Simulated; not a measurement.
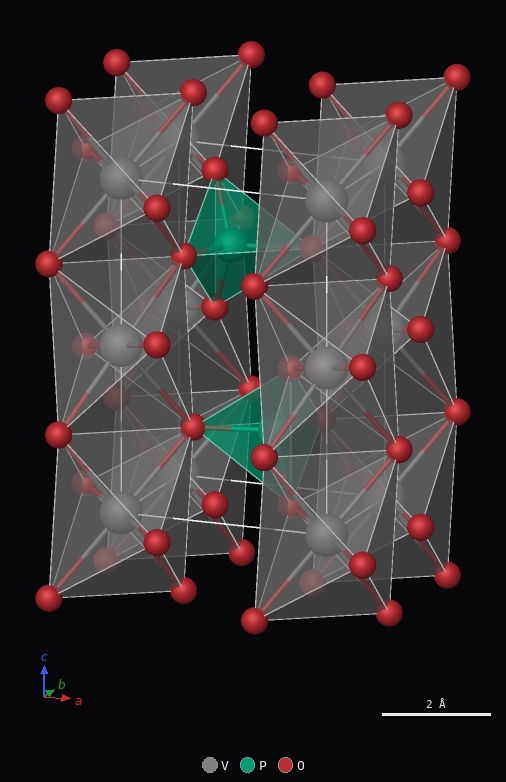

Figure 1. The structure (polyhedral view of the cell of the calculation, seen slightly off an axis; polyhedra are completed across the faces of the cell).

**Field-gradient calculation, with input and output: VPO₄**

- system: VPO₄ (Cmcm, 12 atoms in the cell)
- method: DFT, r2SCAN, plane-wave PAW, default files, scalar-relativistic, frozen cores, no spin polarisation

It belongs to a series of runs on one base structure; here: functional r2SCAN at the relaxed positions. Figures and captions count atoms from 1; the log counts them from 0 in places.

The input:
```yaml
crystal:
  lattice:
    - [2.6158, -3.8869, 0.0]
    - [2.6158, 3.8869, 0.0]
    - [0.0, 0.0, 6.2847]
  atoms:
    - { symbol: V, position: [0.0, 0.0, 0.0] }
    - { symbol: V, position: [0.0, 0.0, 0.5] }
    - { symbol: P, position: [0.6496494401, 0.3503505599, 0.25] }
    - { symbol: P, position: [0.3503505599, 0.6496494401, 0.75] }
    - { symbol: O, position: [0.756741323, 0.243258677, 0.0456705398] }
    - { symbol: O, position: [0.243258677, 0.756741323, 0.5456705398] }
    - { symbol: O, position: [0.243258677, 0.756741323, 0.9543294602] }
    - { symbol: O, position: [0.756741323, 0.243258677, 0.4543294602] }
    - { symbol: O, position: [0.7776015929, 0.7120226521, 0.25] }
    - { symbol: O, position: [0.2223984071, 0.2879773479, 0.75] }
    - { symbol: O, position: [0.7120226521, 0.7776015929, 0.75] }
    - { symbol: O, position: [0.2879773479, 0.2223984071, 0.25] }
kpoints:
  mp_grid: { grid: [8, 8, 5] }
scf:
  occupations: { method: fermi_dirac, width: 0.05 }
hamiltonian:
  xc: r2scan
  pseudopotentials: { kind: paw, frozen_core: stored }
output:
  forces: true
  stress: true
  populations: true
  efg: { quadrupole_moments_barn: { V: -0.052, O: -0.02558 } }
```

Hardware: 1 thread of Intel Xeon @ 2.50GHz (Skylake/Cascade Lake), 64 GiB of memory available, shared host.

Launched with:
```bash
dft run input.yaml --threads 1 --pin off --max-ram 3072MiB --backend cpu --events-out ev --progress --plain --runs-dir out
```

Log:
```
Engine: dft, x86_64-unknown-linux-gnu
Pseudopotentials: kind: paw
Pseudopotential: V, paw, valence charge 13, recommended cutoff 500 eV (meta_gga), V.paw
Pseudopotential: P, paw, valence charge 5, recommended cutoff 500 eV (meta_gga), P.paw
Pseudopotential: O, paw, valence charge 6, recommended cutoff 500 eV (meta_gga), O.paw
Functional definition: r2SCAN
  parameter k0 = 0.174
  parameter k1 = 0.065
  parameter a1 = 4.9479
  exchange = r2scan_x(k0 = k0, k1 = k1, a1 = a1)
  correlation = r2scan_c
Crystal: 12 atoms, lattice volume = 127.798 Å³
Basis set: ecut = 500 eV, 3257 PW (Γ), exchange–correlation on 144×144×192 points (64 copies of the dense FFT grid, shifted against one another)
Bands: 54, of which v1, the nominal top of the filled ones, is band 42 counted from 1 (41 counted from 0)
Symmetry: 8 space group operations
Space group: Cmcm (ITA 63), of the structure as read, at distance tolerance 5.0e-5 Å
k-points: 63 of 320
Non-local potential: V, projectors of the file, l = 0: 3, l = 1: 2, l = 2: 3, l = 3: 1
Non-local potential: P, projectors of the file, l = 0: 2, l = 1: 2, l = 2: 2
Non-local potential: O, projectors of the file, l = 0: 2, l = 1: 2, l = 2: 1
PAW form: soft (Blöchl's): semilocal exchange-correlation on the pseudo side does not see the compensation charge
PAW frozen core: V, as the file was generated: the input asks for it (`frozen_core: stored`)
PAW frozen core: P, as the file was generated: the input asks for it (`frozen_core: stored`)
PAW frozen core: O, as the file was generated: the input asks for it (`frozen_core: stored`)
PAW one-centre angular grid: V, 590 points (default); XC on 160 Gauss nodes
PAW one-centre angular grid: P, 302 points (default); XC on 160 Gauss nodes
PAW one-centre angular grid: O, 302 points (default); XC on 160 Gauss nodes
Initial density: superposition of atomic densities (neutral atoms: chi_scale 0, normalization atom), corrected by the library's trained network
Initial wavefunctions: pseudopotential atomic-orbital guess
Functional: x = r2scan, c = r2scan; τ floored in thin density (d = 2e-4 eV/Å³)
SCF iter   1: F=—  HF=-11907.925512 eV  |F-HF|=—  |Δ(HF+E_count)|=         —  Δρ=2.32e-2  dr2=4.25e-1  dr2_τ=1.08e0  ethr=1.77e-3  ⟨swp⟩=7.4  Hψ=15601  notcnv=0  defer=98
preconditioner: auto → LDOS  [metal: Δε(μ)=0.003 eV  Ē_g=13.574 eV  σ=0.050 eV  W_gap=0.02  n_scr=32 (ndim 8)  ℏωp=27.1 eV  f_vac=0.058  D(μ)=15.88/eV (n_scr^D=222)  β→1.0]
SCF iter   2: F=—  HF=-11908.197579 eV  |F-HF|=—  |Δ(HF+E_count)|=   2.72e-1  Δρ=1.50e-2  dr2=1.53e-1  dr2_τ=1.27e-2  ethr=5.05e-4  ⟨swp⟩=2.7  Hψ=7076  notcnv=0  defer=245
SCF iter   3: F=—  HF=-11908.174316 eV  |F-HF|=—  |Δ(HF+E_count)|=   2.33e-2  Δρ=7.33e-3  dr2=6.34e-2  dr2_τ=1.56e-3  ethr=1.82e-4  ⟨swp⟩=2.7  Hψ=6264  notcnv=0  defer=245
SCF iter   4: F=—  HF=-11908.167392 eV  |F-HF|=—  |Δ(HF+E_count)|=   6.92e-3  Δρ=4.58e-3  dr2=2.50e-2  dr2_τ=6.34e-4  ethr=7.55e-5  ⟨swp⟩=2.2  Hψ=3526  notcnv=0  defer=245
SCF iter   5: F=—  HF=-11908.163622 eV  |F-HF|=—  |Δ(HF+E_count)|=   3.77e-3  Δρ=2.31e-3  dr2=6.64e-3  dr2_τ=2.32e-4  ethr=2.98e-5  ⟨swp⟩=2.0  Hψ=3786  notcnv=0  defer=245
SCF iter   6: F=—  HF=-11908.162662 eV  |F-HF|=—  |Δ(HF+E_count)|=   9.60e-4  Δρ=9.09e-4  dr2=7.70e-4  dr2_τ=3.36e-5  ethr=7.90e-6  ⟨swp⟩=2.8  Hψ=5488  notcnv=0  defer=245
SCF iter   7: F=—  HF=-11908.162617 eV  |F-HF|=—  |Δ(HF+E_count)|=   4.52e-5  Δρ=3.61e-4  dr2=8.36e-5  dr2_τ=7.84e-6  ethr=9.16e-7  ⟨swp⟩=2.1  Hψ=4944  notcnv=0  defer=245
SCF iter   8: F=—  HF=-11908.162615 eV  |F-HF|=—  |Δ(HF+E_count)|=   2.64e-6  Δρ=2.11e-4  dr2=1.80e-5  dr2_τ=2.03e-6  ethr=9.95e-8  ⟨swp⟩=2.1  Hψ=5943  notcnv=0  defer=245
SCF iter   9: F=—  HF=-11908.162614 eV  |F-HF|=—  |Δ(HF+E_count)|=   2.54e-7  Δρ=4.21e-5  dr2=9.21e-7  dr2_τ=1.22e-7  ethr=2.14e-8  ⟨swp⟩=2.0  Hψ=5805  notcnv=0  defer=245
SCF iter  10: F=—  HF=-11908.162614 eV  |F-HF|=—  |Δ(HF+E_count)|=   1.37e-7  Δρ=1.47e-5  dr2=1.12e-7  dr2_τ=1.44e-8  ethr=1.10e-9  ⟨swp⟩=2.0  Hψ=5091  notcnv=0  defer=245
SCF iter  11: F=-11908.162614 eV  HF=-11908.162614 eV  |F-HF|=1.40e-9  |Δ(HF+E_count)|=   1.03e-8  Δρ=2.37e-6  dr2=3.74e-9  dr2_τ=5.08e-10  ethr=1.19e-10  ⟨swp⟩=13.9  Hψ=14661  notcnv=0
SCF 1 converged in 11 iterations: F = -11908.162614 eV  dr2 = 3.74e-9
  greatest PAW one-centre occupation: 1.001 electrons in one spin orbital (limit 2), on the V atom at site 1 (counted from 0), in its partial waves of l = 1
```

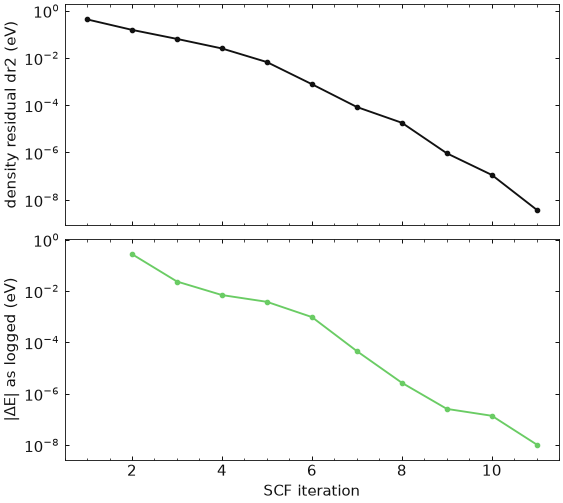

Figure 2. Convergence of the self-consistent field: density residual dr2 and size of the energy change against the SCF iteration. The residual falls at every step.

```
SCF converged after 11 iterations
Free energy (F): -11908.162614 eV
Harris-Foulkes:  -11908.162614 eV  (|F-HF|=1.40e-9)
Internal energy: -11908.035738 eV  (E = F + TS)
E sigma→0 (E₀):  -11908.099176 eV
Entropy (-TS):   -0.126877 eV (-10.573 meV/atom)
Fermi energy:    9.500983 eV
--- Per-component energies (eV) ---
  E_band       = -665.634780
  E_kinetic    = 2249.033276
  E_local      = -5952.358319  (includes V_loc(G=0)·N_el)
  E_nonlocal   = 346.913506
  E_hartree    = 2337.035517
  E_xc         = -960.094156
  E_vxc        = -1349.771998  (∫ρ·V_xc dr)
  E_paw        = -4675.173063  (= ΣΔE_a)
  E_vpaw       = -719.916475  (= ΣTr[D̂ρ^β])
  E_aug_tail   = 0.008790  (compensation charges beyond the density's cutoff)
  E_vtau       = 86.386290  (kinetic-family band-sum trace: ∫τ·v_τ [+ j·A + Jᵃ·Aᵃ] dr)
  E_ewald      = -5253.401289
  E_smearing   = -0.126877  (= −TS)
  E_closure    = -0.000000  (closes the sum)
  Σ components = -11908.162614   (vs F -11908.162614, Δ=0.00e0)
--- Forces (eV/Å), atoms counted from 1 ---
  atom   1  V      0.00000000     0.00000000     0.00000000
  atom   2  V      0.00000000     0.00000000    -0.00000000
  atom   3  P      0.00000000     0.26607368     0.00000000
  atom   4  P     -0.00000000    -0.26607368    -0.00000000
  atom   5  O     -0.00000000     0.02908636     0.44602938
  atom   6  O     -0.00000000    -0.02908636     0.44602938
  atom   7  O      0.00000000    -0.02908636    -0.44602938
  atom   8  O      0.00000000     0.02908636    -0.44602938
  atom   9  O     -0.37587558    -0.41006227     0.00000000
  atom  10  O      0.37587558     0.41006227    -0.00000000
  atom  11  O     -0.37587558     0.41006227     0.00000000
  atom  12  O      0.37587558    -0.41006227    -0.00000000
  max |Σ_I F_I| component: 1.11e-16 eV/Å
--- Stress (GPa, compression-positive) ---
        0.312293      -0.000000       0.000000
       -0.000000      -2.669902      -0.000000
        0.000000      -0.000000      -7.826162
  P = ⅓ Tr σ = -3.3946 GPa (-33.946 kbar)
--- PAW observables at the nuclei: V_zz in 10²¹ V/m², potentials from the cell's mean, atoms counted from 1 ---
  atom   1  V  V_zz =    -3.367446   η = 0.8299   by run symmetry: allowed   C_q = +4.2341 MHz
            electrostatic potential = -2688.004621 V   contact ρ = none
  atom   2  V  V_zz =    -3.367446   η = 0.8299   by run symmetry: allowed   C_q = +4.2341 MHz
            electrostatic potential = -2688.004621 V   contact ρ = none
  atom   3  P  V_zz =    +0.834134   η = 0.7329   by run symmetry: allowed
            electrostatic potential = -1490.293090 V   contact ρ = none
  atom   4  P  V_zz =    +0.834134   η = 0.7329   by run symmetry: allowed
            electrostatic potential = -1490.293090 V   contact ρ = none
  atom   5  O  V_zz =    +9.495892   η = 0.2265   by run symmetry: allowed   C_q = -5.8734 MHz
            electrostatic potential = -622.781842 V   contact ρ = none
  atom   6  O  V_zz =    +9.495892   η = 0.2265   by run symmetry: allowed   C_q = -5.8734 MHz
            electrostatic potential = -622.781842 V   contact ρ = none
  atom   7  O  V_zz =    +9.495892   η = 0.2265   by run symmetry: allowed   C_q = -5.8734 MHz
            electrostatic potential = -622.781842 V   contact ρ = none
  atom   8  O  V_zz =    +9.495892   η = 0.2265   by run symmetry: allowed   C_q = -5.8734 MHz
            electrostatic potential = -622.781842 V   contact ρ = none
  atom   9  O  V_zz =    +9.597654   η = 0.6179   by run symmetry: allowed   C_q = -5.9364 MHz
            electrostatic potential = -622.126592 V   contact ρ = none
  atom  10  O  V_zz =    +9.597654   η = 0.6179   by run symmetry: allowed   C_q = -5.9364 MHz
            electrostatic potential = -622.126592 V   contact ρ = none
  atom  11  O  V_zz =    +9.597654   η = 0.6179   by run symmetry: allowed   C_q = -5.9364 MHz
            electrostatic potential = -622.126592 V   contact ρ = none
  atom  12  O  V_zz =    +9.597654   η = 0.6179   by run symmetry: allowed   C_q = -5.9364 MHz
            electrostatic potential = -622.126592 V   contact ρ = none
--- Band table (eV; the first three rows and the last of 63) ---
  k-point 0: bands = ["-58.7690", "-58.7600", "-31.8851", "-31.8747", "-31.3724", "-31.3456", "-31.2931", "-31.1600", "-15.5759", "-14.9958", "-13.0318", "-12.8777", "-12.7876", "-12.7231", "-12.5488", "-12.3543", "-2.8017", "-1.8645", "-0.0939", "0.1520", "0.3406", "0.4643", "0.8453", "1.0235", "2.1875", "2.2493", "2.6189", "2.8717", "2.9992", "3.2283", "3.2783", "3.9083", "4.4298", "4.6852", "4.7630", "4.9036", "4.9506", "5.8630", "5.9585", "6.0348", "8.7169", "9.4449", "9.6980", "9.8050", "9.8757", "9.9241", "11.0959", "11.9258", "12.0466", "12.1512", "13.4704", "15.4434", "16.3637", "17.0094"]
  k-point 1: bands = ["-58.7681", "-58.7609", "-31.8841", "-31.8757", "-31.3699", "-31.3482", "-31.2805", "-31.1728", "-15.5295", "-15.0642", "-12.9679", "-12.8690", "-12.7961", "-12.7207", "-12.5524", "-12.3966", "-2.7191", "-1.9626", "-0.0148", "0.1681", "0.3790", "0.4940", "0.7236", "0.8685", "2.2837", "2.3065", "2.6251", "2.7508", "2.9272", "3.4489", "3.5250", "3.9872", "4.2201", "4.5745", "4.8135", "4.8505", "4.8774", "5.6834", "6.0235", "6.0363", "8.8245", "9.4399", "9.6910", "9.8021", "9.8137", "9.9099", "11.2056", "11.8985", "11.9840", "12.1052", "13.7029", "15.6075", "16.0845", "16.8976"]
  k-point 2: bands = ["-58.7659", "-58.7631", "-31.8815", "-31.8783", "-31.3632", "-31.3549", "-31.2474", "-31.2063", "-15.4015", "-15.2260", "-12.8464", "-12.8288", "-12.8185", "-12.7342", "-12.5502", "-12.4932", "-2.4969", "-2.2091", "0.2101", "0.2658", "0.4568", "0.4791", "0.5127", "0.5370", "2.3649", "2.5104", "2.5246", "2.6172", "3.1791", "3.6945", "3.8491", "3.8662", "4.0426", "4.2672", "4.7679", "4.7751", "5.0145", "5.3575", "6.0432", "6.0486", "9.0815", "9.3440", "9.6737", "9.6848", "9.8389", "9.8756", "11.5050", "11.8582", "11.8686", "11.8836", "14.3964", "15.3059", "16.0491", "16.6082"]
  k-point 62: bands = ["-58.7659", "-58.7631", "-31.8839", "-31.8805", "-31.3637", "-31.3554", "-31.2470", "-31.2060", "-15.1134", "-15.1049", "-12.9466", "-12.8893", "-12.8760", "-12.8563", "-12.7108", "-12.6450", "-2.2458", "-2.0960", "-0.1927", "-0.0250", "0.9856", "0.9962", "1.0825", "1.1339", "2.2219", "2.3274", "2.3516", "2.5887", "3.1086", "3.2230", "3.5353", "3.8304", "3.9312", "4.1873", "4.9567", "5.1142", "5.1294", "5.3480", "5.5587", "5.6486", "8.9716", "9.3461", "9.3869", "9.4938", "9.7463", "9.9319", "11.4540", "11.8992", "11.9344", "11.9830", "16.2220", "16.5561", "16.6439", "16.7583"]
--- Löwdin populations: 12 sites ---
  site symbol       q [e]
     0      V     11.6478
     1      V     11.6478
     2      P      2.7700
     3      P      2.7700
     4      O      6.7765
     5      O      6.7765
     6      O      6.7765
     7      O      6.7765
     8      O      6.7924
     9      O      6.7924
    10      O      6.7924
    11      O      6.7924
  spilling = 0.010582 (of n_electrons = 84.000000)
```

File populations.tsv:
```
# site	symbol	l	j	q
# orbitals = lowdin
# n_electrons = 84.000000
# spilling = 0.010582
0	V	0_3S	-	1.991815
0	V	0_4S	-	0.362490
0	V	1_3P	-	5.991964
0	V	2_3D	-	3.301532
1	V	0_3S	-	1.991815
1	V	0_4S	-	0.362490
1	V	1_3P	-	5.991964
1	V	2_3D	-	3.301532
2	P	0_3S	-	0.778284
2	P	1_3P	-	1.991707
3	P	0_3S	-	0.778284
3	P	1_3P	-	1.991707
4	O	0_2S	-	1.715570
4	O	1_2P	-	5.060953
5	O	0_2S	-	1.715570
5	O	1_2P	-	5.060953
6	O	0_2S	-	1.715570
6	O	1_2P	-	5.060953
7	O	0_2S	-	1.715570
7	O	1_2P	-	5.060953
8	O	0_2S	-	1.707599
8	O	1_2P	-	5.084752
9	O	0_2S	-	1.707599
9	O	1_2P	-	5.084752
10	O	0_2S	-	1.707599
10	O	1_2P	-	5.084752
11	O	0_2S	-	1.707599
11	O	1_2P	-	5.084752
```

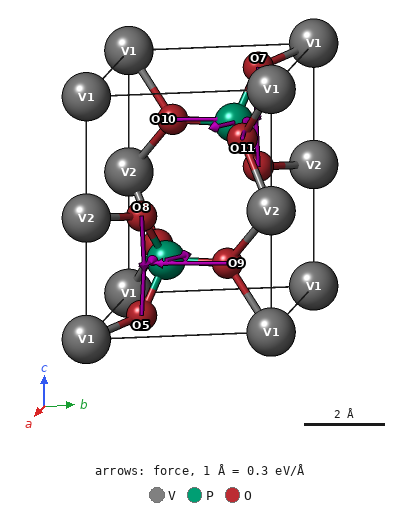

Figure 3. Forces on the atoms as pink arrows (ball-and-stick view of the cell of the calculation, seen slightly off an axis; atoms are numbered from 1 in the order of the input). The largest act on O9, O10, O11, O12 (0.56 eV/Å); O5, O6, O7, O8 (0.45 eV/Å); P3, P4 (0.27 eV/Å). The geometry is not a stationary point of this energy.

Summary:

| quantity | value |
| --- | --- |
| outcome | converged |
| space group (tolerance 0.01 Å) | Cmcm (63) |
| electrons treated | 84 |
| free energy | −11908.1626 eV |
| Fermi energy | 9.501 eV |
| pressure | −3.39 GPa |
| field gradient V_zz (10²¹ V/m²) | V −3.37, V −3.37, P 0.83, P 0.83, O 9.50, O 9.50, O 9.50, O 9.50 (the first 8 of 12 sites) |
| largest force (length of the vector), held atoms and coordinates included | 0.556 eV/Å |
| wall time | 86 s |
| peak memory | 0.94 GiB |

The run has no spin polarisation, so a magnetic state may lie lower.
